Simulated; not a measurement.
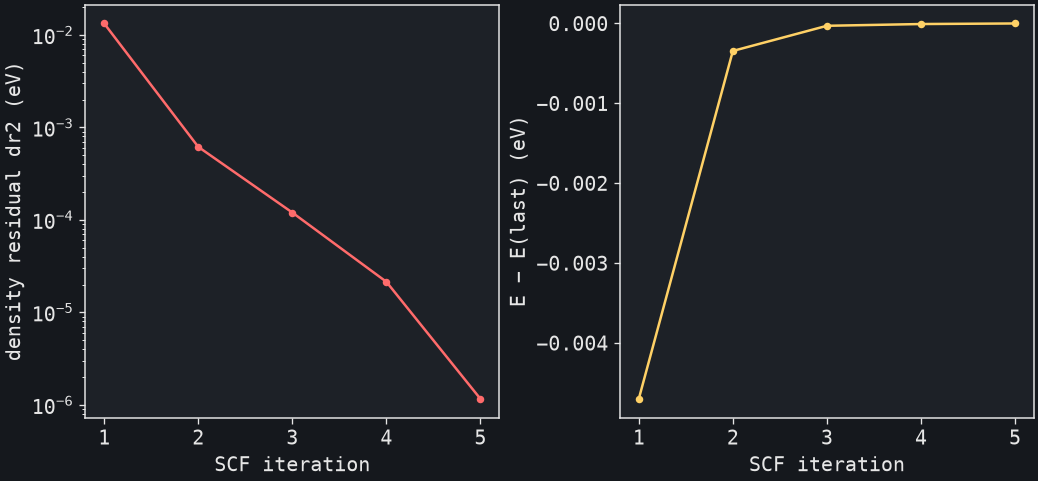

The plot shows the SCF iterations of a calculation: density residual dr2, Harris–Foulkes energy less its last value. The starting density is a sum of atomic densities corrected by a trained network.

BAs (2 atoms in the cell), run with an electronic-structure code.

```
crystal:
  lattice:
    - [0.0, 2.3410826661, 2.3410826661]
    - [2.3410826661, 0.0, 2.3410826661]
    - [2.3410826661, 2.3410826661, 0.0]
  atoms:
    - { symbol: B, position: [0.0, 0.0, 0.0] }
    - { symbol: As, position: [0.75, 0.75, 0.75] }
  symmetry: { detect: false }
basis:
  ecutwfc: 420
kpoints:
  mp_grid: { grid: [12, 12, 12] }
hamiltonian:
  xc: lda
scf:
  occupations: { method: fixed }
output:
  forces: true
  eigenvalues: true
  stress: true
```

Command:
```bash
dft run input.yaml --threads 1 --pin off --max-ram 3072MiB --backend cpu --events-out ev --progress --plain --runs-dir out
```

Did the calculation converge?

Answer. It was still iterating, at step 5, when the time limit ended it. The residual is still falling at the last step (down to 1.2 × 10⁻⁶).

Read the residual at the first and at the last step drawn.

Answer. It starts near 0.01 and ends near 10⁻⁶ eV.

Time and hardware: the run behind this (2 atoms in its input) was stopped at its time limit after 55 s of wall time on one thread of Intel Xeon at 2.5 GHz (Skylake/Cascade Lake), with a peak memory of 0.6 GiB. The host was shared with other jobs. The program was a development build.
